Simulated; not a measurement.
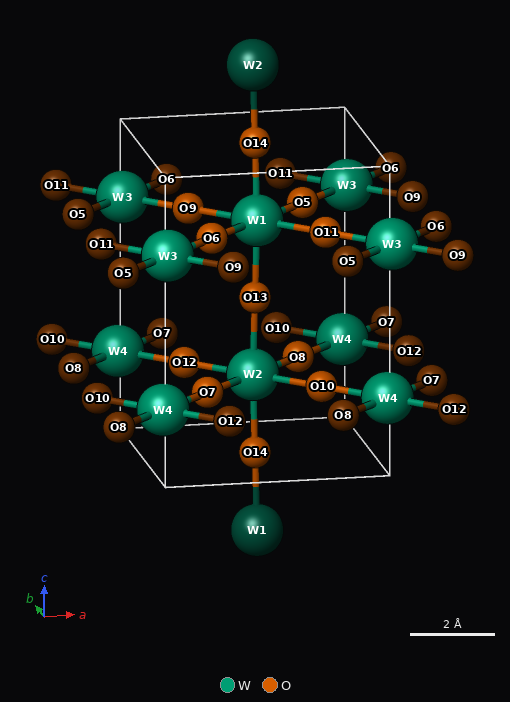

Figure 1. The structure (ball-and-stick view of the cell of the calculation, seen slightly off an axis; neighbours outside the cell are drawn fainter; atoms are numbered from 1 in the order of the input).

**Single-point calculation, with input and output: W2O5 (part 1 of 2)**

The run: single-point calculation of W2O5 (Cmcm, 14 atoms in the cell). Method and program: DFT r2SCAN, scalar-relativistic, plane waves, PAW, spin-polarised.

The structure derives from a Materials Project entry. It belongs to a series of runs on one base structure; here: structure listed in a database for this formula (Cmcm, No. 63). Figures and captions count atoms from 1; the log counts them from 0 in places.

Log
```
band count auto-derived: 80 (N_el = 116.0; filled up to band 58; 72 by the electrons, moments and atoms)
Engine: dft, x86_64-unknown-linux-gnu
Pseudopotentials: kind: paw
Pseudopotential: W, paw, valence charge 14, recommended cutoff 500 eV (meta_gga), W.paw
Pseudopotential: O, paw, valence charge 6, recommended cutoff 500 eV (meta_gga), O.paw
Functional definition: r2SCAN
  parameter k0 = 0.174
  parameter k1 = 0.065
  parameter a1 = 4.9479
  exchange = r2scan_x(k0 = k0, k1 = k1, a1 = a1)
  correlation = r2scan_c
Crystal: 14 atoms, lattice volume = 228.622 Å³
Basis set: ecut = 500 eV, 5795 PW (Γ), exchange–correlation on 160×160×240 points (64 copies of the dense FFT grid, shifted against one another)
Bands: 80, of which v1, the nominal top of the filled ones, is band 58 counted from 1 (57 counted from 0)
Symmetry: 8 space group operations
Space group: Cmcm (ITA 63), of the structure as read, at distance tolerance 6.1e-5 Å
k-points: 21 of 64
Non-local potential: W, projectors of the file, l = 0: 3, l = 1: 2, l = 2: 2, l = 3: 1
Non-local potential: O, projectors of the file, l = 0: 2, l = 1: 2, l = 2: 1
PAW form: soft (Blöchl's): semilocal exchange-correlation on the pseudo side does not see the compensation charge
PAW frozen core: W, regenerated for the run's functional (the file was generated under x = pbe(κ = 0.804, μ = 0.2195149727645171), c = pbe(β = 0.06672455060314922))
PAW frozen core: O, regenerated for the run's functional (the file was generated under x = pbe(κ = 0.804, μ = 0.2195149727645171), c = pbe(β = 0.06672455060314922))
PAW one-centre angular grid: W, 590 points (default); XC on 160 Gauss nodes
PAW one-centre angular grid: O, 302 points (default); XC on 160 Gauss nodes
Initial density: superposition of atomic densities (chi_scale 0.1, normalization cell, long waves kept (reshape's long-wave potential 0.05 eV rms))
Initial wavefunctions: pseudopotential atomic-orbital guess
Functional: x = r2scan, c = r2scan; τ floored in thin density (d = 2e-4 eV/Å³)
SCF iter   1: F=-47262.390460 eV  HF=-47280.622106 eV  |F-HF|=1.82e1  |Δ(HF+E_count)|=         —  Δρ=5.03e-2 (↑5.03e-2 ↓5.03e-2)  dr2=2.47e1  dr2_τ=7.09e-1  dr2_m=0.00e0  M=0.000 μB ∫|m|=0.000 μB  β_m=0.30  ethr=3.10e-3  ⟨swp⟩=5.2  Hψ=6249  notcnv=0  defer=88
preconditioner: auto → Kerker (q_TF=auto, 2.437 Å⁻¹)  [metal: Δε(μ)=0.074 eV  Ē_g=13.600 eV  σ=0.100 eV  W_gap=0.37  n_scr=48 (ndim 8)  ℏωp=22.5 eV  f_vac=0.130  D(μ)=6.44/eV (n_scr^D=36)]
spin=Collinear: Kerker preconditioning applied to the charge; magnetization (m = ρ↑ − ρ↓) channel mixes plain (no charge-response kernel on spin).
SCF iter   2: F=-47274.291860 eV  HF=-47276.674382 eV  |F-HF|=2.38e0  |Δ(HF+E_count)|=    3.95e0  Δρ=2.46e-2 (↑2.46e-2 ↓2.46e-2)  dr2=5.16e0  dr2_τ=1.53e-1  dr2_m=0.00e0  M=0.000 μB ∫|m|=0.000 μB  β_m=0.41  ethr=3.10e-3  ⟨swp⟩=2.3  Hψ=3110  notcnv=0  defer=252
SCF iter   3: F=-47273.931290 eV  HF=-47273.066594 eV  |F-HF|=8.65e-1  |Δ(HF+E_count)|=    3.61e0  Δρ=2.58e-2 (↑2.37e-2 ↓2.58e-2)  dr2=1.48e0  dr2_τ=1.40e-1  dr2_m=9.67e-1  M=4.371 μB ∫|m|=4.371 μB  ethr=3.10e-3  ⟨swp⟩=2.2  Hψ=2701  notcnv=0  defer=278
Mixer restart at iter 3: flushing history
SCF iter   4: F=-47276.075259 eV  HF=-47275.920896 eV  |F-HF|=1.54e-1  |Δ(HF+E_count)|=         —  Δρ=1.59e-2 (↑1.59e-2 ↓1.49e-2)  dr2=7.75e-1  dr2_τ=4.09e-2  dr2_m=1.86e-1  M=2.057 μB ∫|m|=2.509 μB  β_m=0.41  ethr=1.28e-3  ⟨swp⟩=3.9  Hψ=6945  notcnv=0  defer=523
SCF iter   5: F=-47276.183387 eV  HF=-47276.072132 eV  |F-HF|=1.11e-1  |Δ(HF+E_count)|=   1.51e-1  Δρ=1.04e-2 (↑1.04e-2 ↓9.99e-3)  dr2=3.81e-1  dr2_τ=7.64e-3  dr2_m=7.99e-2  M=1.969 μB ∫|m|=2.462 μB  β_m=0.70  ethr=6.68e-4  ⟨swp⟩=1.7  Hψ=4185  notcnv=0  defer=553
SCF iter   6: F=-47276.343811 eV  HF=-47276.359878 eV  |F-HF|=1.61e-2  |Δ(HF+E_count)|=   2.88e-1  Δρ=7.38e-3 (↑4.81e-3 ↓7.38e-3)  dr2=2.18e-1  dr2_τ=8.88e-3  dr2_m=5.89e-2  M=0.991 μB ∫|m|=1.609 μB  β_m=0.67  ethr=3.29e-4  ⟨swp⟩=2.5  Hψ=5066  notcnv=0  defer=553
SCF iter   7: F=-47276.451397 eV  HF=-47276.441517 eV  |F-HF|=9.88e-3  |Δ(HF+E_count)|=   8.16e-2  Δρ=4.59e-3 (↑2.97e-3 ↓4.59e-3)  dr2=8.16e-2  dr2_τ=1.49e-3  dr2_m=2.36e-2  M=0.930 μB ∫|m|=1.476 μB  β_m=0.83  ethr=1.88e-4  ⟨swp⟩=2.0  Hψ=3609  notcnv=0  defer=562
SCF iter   8: F=-47276.503825 eV  HF=-47276.510460 eV  |F-HF|=6.63e-3  |Δ(HF+E_count)|=   6.89e-2  Δρ=2.24e-3 (↑2.24e-3 ↓2.21e-3)  dr2=2.36e-2  dr2_τ=1.03e-3  dr2_m=5.18e-3  M=0.633 μB ∫|m|=0.976 μB  β_m=0.82  ethr=7.03e-5  ⟨swp⟩=2.0  Hψ=5716  notcnv=0  defer=583
SCF iter   9: F=-47276.434411 eV  HF=-47276.533073 eV  |F-HF|=9.87e-2  |Δ(HF+E_count)|=   2.26e-2  Δρ=3.53e-3 (↑3.53e-3 ↓2.39e-3)  dr2=1.31e-1  dr2_τ=1.11e-3  dr2_m=3.25e-3  M=0.350 μB ∫|m|=0.569 μB  β_m=0.91  ethr=2.04e-5  ⟨swp⟩=2.0  Hψ=5235  notcnv=0  defer=577  recentre
SCF iter  10: F=-47276.410015 eV  HF=-47276.533249 eV  |F-HF|=1.23e-1  |Δ(HF+E_count)|=   1.76e-4  Δρ=3.23e-3 (↑3.23e-3 ↓2.85e-3)  dr2=1.62e-1  dr2_τ=1.02e-3  dr2_m=1.05e-3  M=0.205 μB ∫|m|=0.348 μB  β_m=0.95  ethr=2.04e-5  ⟨swp⟩=2.0  Hψ=5382  notcnv=0  defer=578
SCF iter  11: F=-47276.508145 eV  HF=-47276.512067 eV  |F-HF|=3.92e-3  |Δ(HF+E_count)|=   2.12e-2  Δρ=1.03e-3 (↑5.95e-4 ↓1.03e-3)  dr2=6.59e-3  dr2_τ=1.16e-4  dr2_m=3.48e-4  M=0.037 μB ∫|m|=0.121 μB  β_m=0.98  ethr=2.04e-5  ⟨swp⟩=2.1  Hψ=5918  notcnv=0  defer=558
Mixer restart at iter 11: flushing history
SCF iter  12: F=-47276.508205 eV  HF=-47276.513796 eV  |F-HF|=5.59e-3  |Δ(HF+E_count)|=         —  Δρ=5.56e-4 (↑5.56e-4 ↓5.56e-4)  dr2=6.75e-3  dr2_τ=7.93e-5  dr2_m=0.00e0  M=0.000 μB ∫|m|=0.000 μB  β_m=0.98  ethr=5.68e-6  ⟨swp⟩=4.6  Hψ=3795  notcnv=0  defer=256
SCF iter  13: F=-47276.507236 eV  HF=-47276.513911 eV  |F-HF|=6.67e-3  |Δ(HF+E_count)|=   1.15e-4  Δρ=6.75e-4 (↑6.75e-4 ↓6.75e-4)  dr2=7.65e-3  dr2_τ=2.25e-4  dr2_m=0.00e0  M=0.000 μB ∫|m|=0.000 μB  β_m=0.62  ethr=5.68e-6  ⟨swp⟩=2.3  Hψ=2589  notcnv=0  defer=258
SCF iter  14: F=-47276.513123 eV  HF=-47276.513152 eV  |F-HF|=2.91e-5  |Δ(HF+E_count)|=   7.59e-4  Δρ=1.21e-4 (↑1.21e-4 ↓1.21e-4)  dr2=1.70e-4  dr2_τ=3.89e-6  dr2_m=0.00e0  M=0.000 μB ∫|m|=0.000 μB  β_m=0.86  ethr=5.68e-6  ⟨swp⟩=2.0  Hψ=1851  notcnv=0  defer=258
SCF iter  15: F=-47276.513096 eV  HF=-47276.513165 eV  |F-HF|=6.90e-5  |Δ(HF+E_count)|=   1.32e-5  Δρ=1.14e-4 (↑1.14e-4 ↓1.14e-4)  dr2=1.12e-4  dr2_τ=3.50e-6  dr2_m=0.00e0  M=0.000 μB ∫|m|=0.000 μB  β_m=0.72  ethr=1.47e-7  ⟨swp⟩=2.0  Hψ=2357  notcnv=0  defer=258
SCF iter  16: F=-47276.513164 eV  HF=-47276.513161 eV  |F-HF|=3.42e-6  |Δ(HF+E_count)|=   4.49e-6  Δρ=2.97e-5 (↑2.97e-5 ↓2.97e-5)  dr2=7.81e-6  dr2_τ=1.69e-7  dr2_m=0.00e0  M=0.000 μB ∫|m|=0.000 μB  β_m=0.85  ethr=9.63e-8  ⟨swp⟩=2.0  Hψ=2338  notcnv=0  defer=258
SCF iter  17: F=-47276.512916 eV  HF=-47276.512918 eV  |F-HF|=1.53e-6  |Δ(HF+E_count)|=   2.43e-4  Δρ=1.99e-5 (↑1.99e-5 ↓1.99e-5)  dr2=3.46e-6  dr2_τ=1.35e-7  dr2_m=0.00e0  M=0.000 μB ∫|m|=0.000 μB  β_m=0.74  ethr=6.73e-9  ⟨swp⟩=2.0  Hψ=2271  notcnv=0  defer=258
SCF iter  18: F=-47276.512918 eV  HF=-47276.512918 eV  |F-HF|=5.50e-9  |Δ(HF+E_count)|=   1.61e-7  Δρ=4.88e-6 (↑4.88e-6 ↓4.88e-6)  dr2=3.65e-7  dr2_τ=5.20e-9  dr2_m=0.00e0  M=0.000 μB ∫|m|=0.000 μB  β_m=0.87  ethr=2.98e-9  ⟨swp⟩=2.0  Hψ=2162  notcnv=0  defer=258
SCF iter  19: F=-47276.512918 eV  HF=-47276.512918 eV  |F-HF|=7.44e-9  |Δ(HF+E_count)|=   1.68e-7  Δρ=1.78e-6 (↑1.78e-6 ↓1.78e-6)  dr2=6.87e-8  dr2_τ=9.12e-10  dr2_m=0.00e0  M=0.000 μB ∫|m|=0.000 μB  ethr=8.62e-11  ⟨swp⟩=10.6  Hψ=7865  notcnv=0
SCF 1 converged in 19 iterations: F = -47276.512918 eV  dr2 = 6.87e-8
  greatest PAW one-centre occupation: 0.999 electrons in one spin orbital (limit 2), on the W atom at site 1 (counted from 0), in its partial waves of l = 0
```

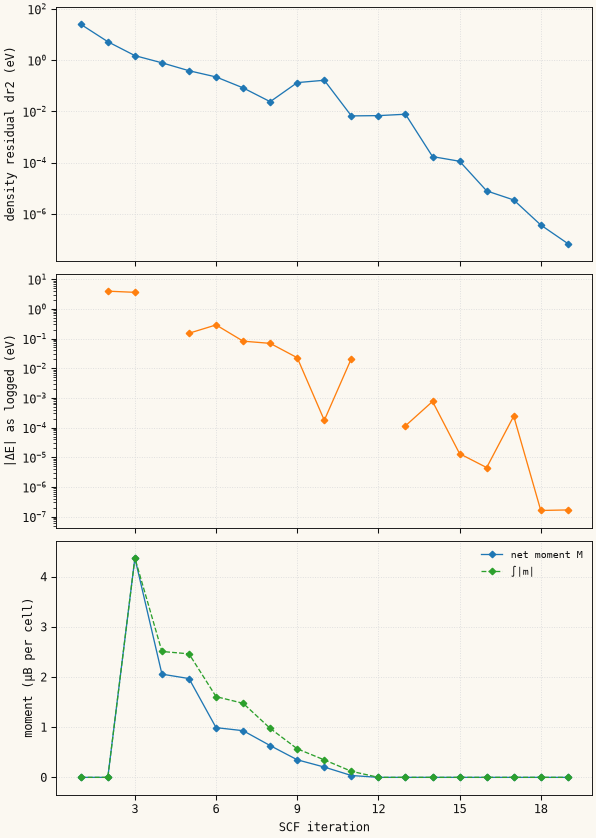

Figure 2. Convergence of the self-consistent field: density residual dr2, size of the energy change and magnetic moment against the SCF iteration. The residual comes down, with one marked jump up, by a factor of about 6, at step 9. The net moment starts and ends at 0.0 μB per cell, with excursions between 0.0 and 4.4 on the way, and ∫|m| falls to zero.

```
SCF converged after 19 iterations
Magnetization: 0.0000 μB (58.0000 up, 58.0000 down)
Absolute magnetization: 0.0000 μB (∫|ρ↑−ρ↓|)
Spin contamination: 0.0000 ħ² per cell (⟨S²⟩ above its minimum at these occupations)
Per-site moments (μB) at R_I (Å): [(0.0, 0.7903474926665304), (0.0, 0.7903474926665304), (0.0, 0.7788769135578751), (0.0, 0.7788769135578751), (0.0, 0.7868572043798702), (0.0, 0.7868572043798698), (0.0, 0.7868572043798698), (0.0, 0.7868572043798702), (0.0, 0.7788769135578751), (0.0, 0.7788769135578751), (0.0, 0.7854748358489998), (0.0, 0.7854748358489998), (0.0, 0.7903474926665304), (0.0, 0.7903474926665304)]
Free energy (F): -47276.512918 eV
Harris-Foulkes:  -47276.512918 eV  (|F-HF|=7.44e-9)
Internal energy: -47276.482319 eV  (E = F + TS)
E sigma→0 (E₀):  -47276.497619 eV
Entropy (-TS):   -0.030599 eV (-2.186 meV/atom)
Fermi energy:    6.530152 eV
--- Per-component energies (eV) ---
  E_band       = -1588.586095
  E_kinetic    = 3516.098952
  E_local      = -10575.945507  (includes V_loc(G=0)·N_el)
  E_nonlocal   = 467.982107
  E_hartree    = 3919.843589
  E_xc         = -1708.054771
  E_vxc        = -2065.524115  (∫ρ·V_xc dr)
  E_paw        = -35965.068713  (= ΣΔE_a)
  E_vpaw       = -892.263024  (= ΣTr[D̂ρ^β])
  E_aug_tail   = 0.010152  (compensation charges beyond the density's cutoff)
  E_vtau       = 121.373248  (kinetic-family band-sum trace: ∫τ·v_τ [+ j·A + Jᵃ·Aᵃ] dr)
  E_ewald      = -6928.676924
  E_core_change = -2.671204  (= ΣΔE_core)
  E_smearing   = -0.030599  (= −TS)
  E_closure    = -0.000000  (closes the sum)
  Σ components = -47276.512918   (vs F -47276.512918, Δ=0.00e0)
```

Time and hardware: the r2SCAN single point behind this (14 atoms in its input) took 46 s (wall time) on one thread of AMD EPYC 9R45 (Zen 5), with a peak memory of 1.3 GiB. The command was `dft run input.yaml --threads 1 --pin off --max-ram 3072MiB --backend cpu --events-out ev --progress --plain --runs-dir out`. The host was shared, and the program was a development build.
